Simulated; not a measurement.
## TaC (Fm-3m): optical mode 2 T1u, moving along [-110] against strain, fitted and tested on a withheld row

The database entry behind the starting cell differs from later determinations by our own check (0.1 to 0.3 % short, probably kX units), so it need not match the best structure at ambient conditions.

System: TaC (Fm-3m), 1 C and 1 Ta in the cell. From the study “TaC (Fm-3m) under uniaxial strain along [110]”.

Method: DFT LDA, scalar-relativistic, plane waves, PAW; PAW set soft_1. Settings shared by all rows: cutoff 420 eV, 16×16×16 k-mesh. These are harmonic frequencies at zero temperature: anharmonic shifts, linewidths and thermal expansion are left out. Spin-orbit coupling is left out, which can matter for the heavy elements here. The runs are without spin polarisation, although the cell has an odd electron count. The PAW files were made for PBE; the program adapts parts of them to the functional of the run, but their partial waves stay those of PBE, an approximation that was not tested in this session. Only the zone centre was solved, so an instability at another wavevector cannot show here.

Optical modes are counted from below at rest and tracked from member to member by their patterns, and modes that stay within 0.3 cm⁻¹ of each other stand once; labels, where given, are those at rest; the edges not held and the atoms are relaxed in each cell; all runs use 16×16×16 k points and Methfessel-Paxton smearing of 0.2 eV.

Results; the value marked ? is withheld:

```csv
strain (%),"optical mode 2 T1u, moving along [-110] (cm⁻¹)"
-4,606.96
-3,598.99
-2,591.19
-1,583.01
0,?
1,565.22
2,556.01
3,546.75
4,537.37
```

**Question.** What optical mode 2 T1u, moving along [-110] should the row at strain = 0 % hold? Fit a suitable law to the other rows.

**Law.** A mode that keeps its pattern shifts smoothly with strain, linearly at first; a cubic holds the slope and its change. In symbols, ω = c0 + c1 x + c2 x² + c3 x³, x in %, with optical mode 2 T1u, moving along [-110] in cm⁻¹.

**Fit.** Least squares on 8 rows gives c0 = 574.155, c1 = -8.8086, c2 = -0.12899 and c3 = 0.0074663.

```csv
strain (%),computed,fit,computed − fit
-4,606.96,606.848,0.112
-3,598.99,599.218,-0.228
-2,591.19,591.197,-0.007
-1,583.01,582.827,0.183
1,565.22,565.225,-0.005
2,556.01,556.082,-0.072
3,546.75,546.770,-0.020
4,537.37,537.335,0.035
```

At zero strain the mode shifts by -8.81 cm⁻¹, or -1.53 %, for each percent of strain.

**Prediction.** At strain = 0 % the law predicts 574.155 cm⁻¹. The computed value is 574.30 cm⁻¹, 0.145 above the prediction (under 0.1 % of it). The row lies between fitted rows, so this is an interpolation. The miss is 1.3 times the rms residual of the fit, 0.115.

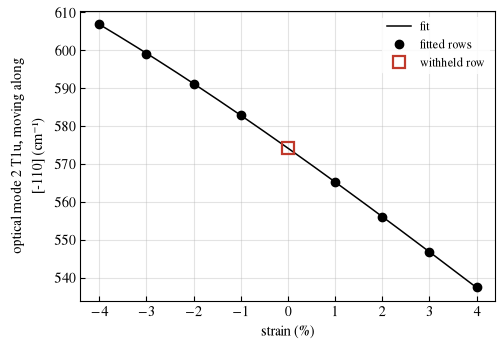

The rows, the fitted law and the withheld row.

Measured cost of this study's runs, whether or not they are used above (LDA, TaC, 2 atoms, k-mesh 16×16×16, cutoff 420 eV), all on 4 threads of Arm Neoverse V1, shared host:

| run | runs | wall time |
| --- | --- | --- |
| cell relaxation | 10 | 2.9 to 20 s each |
| DFPT phonons | 9 | 8.4 to 36 s each |

[Logs are printed without paths, hosts, clocks, repeated set-up lines and the standing remarks that a program may print on its own settings, such as how far it seeks lower states.]

[Hosts, paths, dates, database ids (printed as entryN), source tags and the programs' standing remarks are cut or masked in the printed files.]
